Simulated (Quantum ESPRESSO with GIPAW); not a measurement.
# Al4C3: from the crystal structure to its NMR spectrum

Wanted: NMR shieldings for each site of Al4C3.

Main program and level: Quantum ESPRESSO with GIPAW 8.0dev (patched build); DFT, PBEsol, plane-wave PAW (pslibrary 1.0.0 recipes), scalar-relativistic, GIPAW; a patched development version of the program.

## Step 1: The starting structure

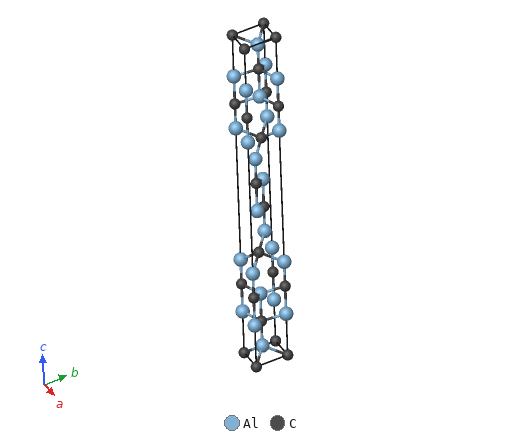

The starting structure, seen slightly off an axis (aluminium light blue, carbon dark grey). This picture shows the conventional cell, with its axes. Bonds to atoms that aren't drawn are left out. Some periodic images of atoms are drawn too.

The cell is an entry of the Crystallography Open Database; it need not be the form that is stable at ambient conditions.

This structure had its atoms relaxed beforehand (DFT, PBEsol, plane-wave PAW (pslibrary 1.0.0 recipes), Quantum ESPRESSO with GIPAW), starting from the database entry, since shieldings follow bond lengths closely.

## Step 2: Ground state

The shielding is a linear response of the occupied states, which this run provides. It is converged far beyond what an energy needs, since the response uses the wavefunctions themselves. No empty states are asked for: the response is solved without them. The mesh has a spacing of 0.22 Å⁻¹ at most. The PAW files were made with ld1.x from the pslibrary 1.0.0 recipes, with GIPAW reconstruction switched on.

scf.in reads:

```
&control
  calculation = 'scf'
  prefix = 'x'
  outdir = './tmp/'
  pseudo_dir = './'
/
&system
  ibrav = 0
  nat = 7
  ntyp = 2
  ecutwfc = 55
  ecutrho = 330
  nbnd = 12
/
&electrons
  conv_thr = 1.0d-10
  mixing_beta = 0.7
  electron_maxstep = 100
/
ATOMIC_SPECIES
  Al 26.982 Al.pbesol-n-kjpaw_psl.1.0.0-gipaw.UPF
  C 12.011 C.pbesol-n-kjpaw_psl.1.0.0-gipaw.UPF
CELL_PARAMETERS angstrom
  1.66450000 0.96099952 8.32666667
  -1.66450000 0.96099952 8.32666667
  0.00000000 -1.92199905 8.32666667
ATOMIC_POSITIONS crystal
  Al 0.70650358 0.70650358 0.70650358
  Al 0.29349642 0.29349642 0.29349642
  Al 0.87005958 0.87005958 0.87005958
  Al 0.12994042 0.12994042 0.12994042
  C -0.00000000 0.00000000 0.00000000
  C 0.78330344 0.78330344 0.78330344
  C 0.21669656 0.21669656 0.21669656
K_POINTS automatic
  10 10 10 0 0 0
```

The run is started by

```sh
mpirun -np 4 pw.x -nk 4 -in scf.in > scf.out
```

Output:

```text
using ibrav=0 with symmetry is DISCOURAGED, use correct ibrav instead

     bravais-lattice index     =            0
     lattice parameter (alat)  =      16.1489  a.u.
     unit-cell volume          =     539.2945 (a.u.)^3
     number of atoms/cell      =            7
     number of atomic types    =            2
     number of electrons       =        24.00
     number of Kohn-Sham states=           12
     kinetic-energy cutoff     =      55.0000  Ry
     charge density cutoff     =     330.0000  Ry
     scf convergence threshold =      1.0E-10
     mixing beta               =       0.7000
     number of iterations used =            8  plain     mixing
     Exchange-correlation= SLA-PW-PSX-PSC
                           (   1   4  10   8   0   0   0)
[...]
Al                3.00    26.98200     Al( 1.00)
     C                 4.00    12.01100     C ( 1.00)

     12 Sym. Ops., with inversion, found
[...]
number of k points=   116

     Number of k-points >= 100: set verbosity='high' to print them.

     Dense  grid:    54607 G-vectors     FFT dimensions: (  96,  96,  96)

     Smooth grid:    29763 G-vectors     FFT dimensions: (  80,  80,  80)

     Check: negative core charge=   -0.000002

     Initial potential from superposition of free atoms

     starting charge      23.9911, renormalised to      24.0000
     Starting wfcs are   28 randomized atomic wfcs

     Self-consistent Calculation

     iteration #  1     ecut=    55.00 Ry     beta= 0.70
     Davidson diagonalization with overlap
     ethr =  1.00E-02,  avg # of iterations =  2.0

     total energy              =    -207.65266580 Ry
     estimated scf accuracy    <       1.82818007 Ry

     iteration #  2     ecut=    55.00 Ry     beta= 0.70
     Davidson diagonalization with overlap
     ethr =  7.62E-03,  avg # of iterations =  3.3

     total energy              =    -208.23211320 Ry
     estimated scf accuracy    <       1.23135832 Ry

     iteration #  3     ecut=    55.00 Ry     beta= 0.70
     Davidson diagonalization with overlap
     ethr =  5.13E-03,  avg # of iterations =  2.6

     total energy              =    -208.41776206 Ry
     estimated scf accuracy    <       0.11676820 Ry

[...]
total energy              =    -208.45774195 Ry
[...]
iteration # 25     ecut=    55.00 Ry     beta= 0.70
     Davidson diagonalization with overlap
     ethr =  6.58E-13,  avg # of iterations =  3.9

     total energy              =    -208.45774195 Ry
     estimated scf accuracy    <          2.1E-10 Ry

     iteration # 26     ecut=    55.00 Ry     beta= 0.70
     Davidson diagonalization with overlap
     ethr =  6.58E-13,  avg # of iterations =  1.9

     End of self-consistent calculation
     [one-electron energies left out]

!    total energy              =    -208.45774195 Ry
     total all-electron energy =     -2166.505724 Ry
     estimated scf accuracy    <          7.4E-11 Ry

     The total energy is the sum of the following terms:
     one-electron contribution =      12.60898213 Ry
     hartree contribution      =       8.53407081 Ry
     xc contribution           =     -24.46533062 Ry
     ewald contribution        =     -52.63770167 Ry
     one-center paw contrib.   =    -152.49776260 Ry

     convergence has been achieved in  26 iterations
[...]
JOB DONE.
```

The job ended after 7.8 min (4 MPI ranks of Arm Neoverse V1, shared host; peak memory 1 GiB).

It converged in 26 cycles to an estimated accuracy of 7e-11 Ry, on 116 irreducible k-points.

## Step 3: Shieldings

The job finds the current that a weak uniform field induces (applied as a long wave, q_gipaw) and the field that this current makes at each nucleus. On atoms with p or d valence electrons much of the paramagnetic part arises close to the nucleus, where the PAW partial waves rebuild the true states. pawproj makes the reconstruction use the PAW data sets' own projectors.

nmr.in reads:

```
&inputgipaw
  job = 'nmr'
  prefix = 'x'
  tmp_dir = './tmp/'
  restart_mode = 'from_scratch'
  verbosity = 'low'
  q_gipaw = 0.01
  spline_ps = .true.
  conv_threshold = 1.0d-11
  use_nmr_macroscopic_shape = .false.
  pawproj(1) = .true.
  pawproj(2) = .true.
/
```

The run is started by

```sh
mpirun -np 4 gipaw.x -in nmr.in > nmr.out
```

Output:

```text
[banner, memory and clock lines left out]
[a note of our patched build left out]

     Parallelizing q-star over 1 images

     IMPORTANT: XC functional enforced from input :
     Exchange-correlation= PBESOL
                           (   1   4  10   8   0   0   0)
     Any further DFT definition will be discarded
     Please, verify this is what you really want

     Check: negative core charge=   -0.000002
[...]
WARNING: some symmetry operations do not permute x, y and z, so the susceptibility and the shape term are
     wrong: all shieldings move alike (in wurtzite BN nosym gave 13 and 6 ppm more at 3 and 6 points an axis).
     Run pw.x with nosym, and raise the mesh until the susceptibility stays

     alpha_pv=     27.4500 eV

     spline_ps is .false., expect some extrapolation errors

     q-space interpolation up to    66.00 Rydberg

     GIPAW job: nmr
     NMR macroscopic correction: no
[...]
Computing the magnetic susceptibility     isolve=0    ethr=  0.1000E-10
     Starting from scratch
     k-point #    1 of   116      pool #  1    cpu time:       1.2
[...]
End of magnetic susceptibility calculation

     f-sum rule (1st term):
           -23.9822          0.0000         -0.0000
            -0.0000        -23.9822         -0.0000
            -0.0000         -0.0000        -23.9605

     f-sum rule (2nd term):
            -0.1256          0.0000         -0.0000
            -0.0000         -0.1256         -0.0000
             0.0000         -0.0000         -0.1249

     f-sum rule (should be   -24.0847):
           -24.1078          0.0000         -0.0000
            -0.0000        -24.1078         -0.0000
            -0.0000         -0.0000        -24.0853

[... susceptibilities left out ...]
     Contributions to the NMR chemical shifts: -------------------------------

     Macroscopic shape contribution in ppm:                    0.00
             0.0000          0.0000          0.0000
             0.0000          0.0000          0.0000
             0.0000          0.0000          0.0000

     Core contribution in ppm:

     Atom  1  Al  pos: ( -0.000000 -0.000000  2.065208)  core sigma:         765.91
     Atom  2  Al  pos: (  0.000000 -0.000000  0.857931)  core sigma:         765.91
     Atom  3  Al  pos: (  0.000000 -0.000000  2.543304)  core sigma:         765.91
     Atom  4  Al  pos: (  0.000000 -0.000000  0.379834)  core sigma:         765.91
     Atom  5  C   pos: (  0.000000  0.000000  0.000000)  core sigma:         199.99
     Atom  6  C   pos: (  0.000000 -0.000000  2.289704)  core sigma:         199.99
     Atom  7  C   pos: ( -0.000000 -0.000000  0.633434)  core sigma:         199.99

     Bare contribution in ppm:

     Atom  1  Al  pos: ( -0.000000 -0.000000  2.065208)  bare sigma:         -18.87
[...]
Atom  2  Al  pos: (  0.000000 -0.000000  0.857931)  bare sigma:         -18.87
[...]
Atom  3  Al  pos: (  0.000000 -0.000000  2.543304)  bare sigma:         -20.12
[...]
Atom  4  Al  pos: (  0.000000 -0.000000  0.379834)  bare sigma:         -20.12
[...]
Atom  5  C   pos: (  0.000000  0.000000  0.000000)  bare sigma:         -23.38
[...]
Atom  6  C   pos: (  0.000000 -0.000000  2.289704)  bare sigma:         -13.38
[...]
Atom  7  C   pos: ( -0.000000 -0.000000  0.633434)  bare sigma:         -13.38
[...]
Diamagnetic contribution in ppm:

     Atom  1  Al  pos: ( -0.000000 -0.000000  2.065208)  dia sigma:           2.28
[...]
Atom  2  Al  pos: (  0.000000 -0.000000  0.857931)  dia sigma:           2.28
[...]
Atom  3  Al  pos: (  0.000000 -0.000000  2.543304)  dia sigma:           2.56
[...]
Atom  4  Al  pos: (  0.000000 -0.000000  0.379834)  dia sigma:           2.56
[...]
Atom  5  C   pos: (  0.000000  0.000000  0.000000)  dia sigma:           4.33
[...]
Atom  6  C   pos: (  0.000000 -0.000000  2.289704)  dia sigma:           4.64
[...]
Atom  7  C   pos: ( -0.000000 -0.000000  0.633434)  dia sigma:           4.64
[...]
Paramagnetic contribution in ppm:

     Atom  1  Al  pos: ( -0.000000 -0.000000  2.065208)  para sigma:        -297.55
[...]
Atom  2  Al  pos: (  0.000000 -0.000000  0.857931)  para sigma:        -297.55
[...]
Atom  3  Al  pos: (  0.000000 -0.000000  2.543304)  para sigma:        -311.02
[...]
Atom  4  Al  pos: (  0.000000 -0.000000  0.379834)  para sigma:        -311.02
[...]
Atom  5  C   pos: (  0.000000  0.000000  0.000000)  para sigma:         -53.46
[...]
Atom  6  C   pos: (  0.000000 -0.000000  2.289704)  para sigma:         -47.27
[...]
Atom  7  C   pos: ( -0.000000 -0.000000  0.633434)  para sigma:         -47.27
[...]
Paramagnetic US occ-occ contribution in ppm:

     Atom  1  Al  pos: ( -0.000000 -0.000000  2.065208)  para_oo sigma:          -0.66
[...]
Atom  2  Al  pos: (  0.000000 -0.000000  0.857931)  para_oo sigma:          -0.66
[...]
Atom  3  Al  pos: (  0.000000 -0.000000  2.543304)  para_oo sigma:          -0.69
[...]
Atom  4  Al  pos: (  0.000000 -0.000000  0.379834)  para_oo sigma:          -0.69
[...]
Atom  5  C   pos: (  0.000000  0.000000  0.000000)  para_oo sigma:          -0.10
[...]
Atom  6  C   pos: (  0.000000 -0.000000  2.289704)  para_oo sigma:          -0.19
[...]
Atom  7  C   pos: ( -0.000000 -0.000000  0.633434)  para_oo sigma:          -0.19
[...]
Paramagnetic US L_R Q_R contribution in ppm:

     Atom  1  Al  pos: ( -0.000000 -0.000000  2.065208)  para_lq sigma:           4.98
[...]
Atom  2  Al  pos: (  0.000000 -0.000000  0.857931)  para_lq sigma:           4.98
[...]
Atom  3  Al  pos: (  0.000000 -0.000000  2.543304)  para_lq sigma:           5.80
[...]
Atom  4  Al  pos: (  0.000000 -0.000000  0.379834)  para_lq sigma:           5.80
[...]
Atom  5  C   pos: (  0.000000  0.000000  0.000000)  para_lq sigma:         -24.78
[...]
Atom  6  C   pos: (  0.000000 -0.000000  2.289704)  para_lq sigma:         -25.45
[...]
Atom  7  C   pos: ( -0.000000 -0.000000  0.633434)  para_lq sigma:         -25.45
[...]
Total NMR chemical shifts in ppm: ---------------------------------------
     (adopting the Simpson convention for anisotropy and asymmetry)-----------

     Atom  1  Al  pos: ( -0.000000 -0.000000  2.065208)  Total sigma:         456.09
           421.1535          0.0000          0.0000
            -0.0000        421.1535         -0.0000
            -0.0000         -0.0000        525.9682

     Al      1    anisotropy:    104.81    eta:    0.0000
[...]
Atom  2  Al  pos: (  0.000000 -0.000000  0.857931)  Total sigma:         456.09
[... its tensor is left out ...]
     Atom  3  Al  pos: (  0.000000 -0.000000  2.543304)  Total sigma:         442.45
           462.5047         -0.0000         -0.0000
             0.0000        462.5047         -0.0000
             0.0000         -0.0000        402.3512

     Al      3    anisotropy:    -60.15    eta:    0.0000
[...]
Atom  4  Al  pos: (  0.000000 -0.000000  0.379834)  Total sigma:         442.45
[... its tensor is left out ...]
     Atom  5  C   pos: (  0.000000  0.000000  0.000000)  Total sigma:         102.59
            90.3949         -0.0000         -0.0000
             0.0000         90.3949         -0.0000
            -0.0000         -0.0000        126.9797

     C       5    anisotropy:     36.58    eta:    0.0000
[...]
Atom  6  C   pos: (  0.000000 -0.000000  2.289704)  Total sigma:         118.34
           117.7545         -0.0000          0.0000
            -0.0000        117.7545         -0.0000
            -0.0000         -0.0000        119.5057

     C       6    anisotropy:      1.75    eta:    0.0000
[...]
Atom  7  C   pos: ( -0.000000 -0.000000  0.633434)  Total sigma:         118.34
[... its tensor is left out ...]
```

Wall time 54 min (4 MPI ranks); peak memory 0.83 GiB; 3.6 h of CPU time.

The f-sum rule is met to 0.023 of 24.1 (0.10 %). Converged shieldings require that this miss be small, but a small miss does not prove them. gipaw.x warns that with these symmetry operations the susceptibility and the shape term are unreliable; the other terms are not touched.

From the symmetric part of each tensor, with principal values σ11 ≤ σ22 ≤ σ33: σ_iso is their mean, the span is σ33 − σ11 and the skew 3(σ_iso − σ22)/span. (gipaw.x prints an anisotropy in another convention.)

```
 site  atom no.  atoms in cell  σ_iso (ppm)  span (ppm)   skew
Al(1)         1              2        456.1       104.8   1.00
Al(2)         3              2        442.5        60.2  -1.00
 C(1)         5              1        102.6        36.6   1.00
 C(2)         6              2        118.3         1.8   1.00
```

The macroscopic shape term is switched off. For a spherical sample the valence susceptibility of this run would add about 6 ppm to every site, a rough estimate, since the susceptibility converges slowly and lacks part of the PAW terms, above all in hexagonal and trigonal cells. Differences within the crystal don't depend on it, but shieldings of different compounds can't be compared to better than a few ppm without it.

An axis of order three or more runs through Al(1), Al(2), C(1) and C(2), so two principal values coincide and the skew is ±1. In this run the largest span is that of Al(1) (site symmetry 3m), with principal values 421.2, 421.2 and 526.0 ppm.

27Al also has a quadrupolar coupling here. It is not given: on PAW files the efg job of this gipaw.x leaves out the augmentation charge of neighbouring atoms and can miss by tens of per cent.

## Step 4: Sites, surroundings and shifts

A shielding is counted from the bare nucleus and a shift from a reference compound, with the opposite sign. A fitted line does better than one reference, as its slope takes up part of the functional's error.

To turn shieldings into shifts, lines fitted to measured solids are used. 27Al bound to N, or without O or F neighbours: δ = (541.4 − σ) / 0.839, zero at aqueous Al3+, fitted to 4 measured values, from AlCl3, AlN, AlP and KAlH4, with a scatter of 2.1 ppm r.m.s., with σ taken with the shape term of a sphere (6.2 ppm here); 13C: δ = (162.2 − σ), zero at TMS, fitted to 5 measured values, from C, Li2CO3, MgCO3, Na2CO3 and SiC, with a scatter of 0.85 ppm r.m.s., on σ without the shape term. Kinds of site that fitted badly were split off after the misses were seen, so the scatter is that of the points kept.

Covalently bonded atoms count as neighbours within 1.18 times the sum of their radii. Otherwise a cation's neighbours lie within 1.2 times its shortest bond (1.3 for large cations, each anion's radius taken off where they differ), and an anion's are the cations that count it.

```
 site  atom no.  atoms in cell  surroundings     bonds (Å)  δ_iso (ppm)
Al(1)         1              2          AlC4  1.92 to 2.16         94.3
Al(2)         3              2          AlC4  1.95 to 2.17        110.6
 C(1)         5              1          CAl6         2.164         59.7
 C(2)         6              2          CAl5  1.92 to 2.17         43.9
```

The 2 Al sites spread over 13.6 ppm in shielding, from Al(2) (least shielded) to Al(1). By surroundings the C shifts are 5-coordinate: 43.9; 6-coordinate: 59.7 ppm.

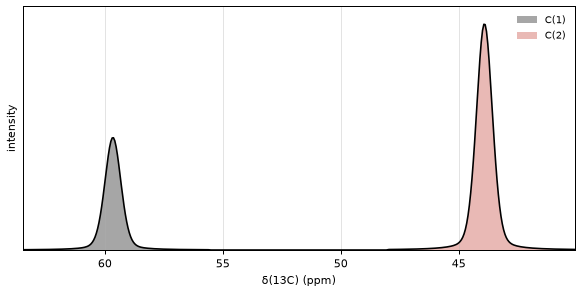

Simulated spectrum: 13C MAS at 25 kHz, 18.8 T (201.3 MHz), lines broadened by 0.8 ppm; rigid lattice, with dipolar and J couplings left out. Lines over 1.5 % of the strongest (ppm: area): 59.7: 0.50, 43.9: 1.00.

At this broadening the 2 isotropic lines are resolved.

## Step 5: Outcome

```json
{
 "27Al shift": "110.6, 94.3 ppm",
 "13C shift": "59.7, 43.9 ppm"
}
```

**Reading.** 27Al has 2 sites, in the ratio 1:1: Al(2) (AlC4) at a shift of 110.6 and Al(1) (AlC4) at a shift of 94.3 ppm. 13C has 2 sites, in the ratio 1:2: C(1) (CAl6) at a shift of 59.7 and C(2) (CAl5) at a shift of 43.9 ppm. No sound run at another cutoff or mesh is at hand, so convergence rests on the f-sum rule and on experience with these files. This build of gipaw.x prints that it is not audited and that its numbers are no references by themselves. It also reports spline_ps as false although the input sets it; why was not traced. The sphere term behind these shifts is unreliable in hexagonal and trigonal cells, by up to a few ppm.

[Banner, clock, file and message-heading lines were taken out of the pw.x and gipaw.x logs.]

[Logs are printed without paths, hosts, clocks, repeated set-up lines and the standing remarks that a program may print on its own settings, such as how far it seeks lower states.]

[Hosts, paths, dates, database ids (printed as entryN), source tags and the programs' standing remarks are cut or masked in the printed files.]

[Where no reference line passes its bar on scatter, no shift is given, so a measured shift of this compound may stand uncompared.]
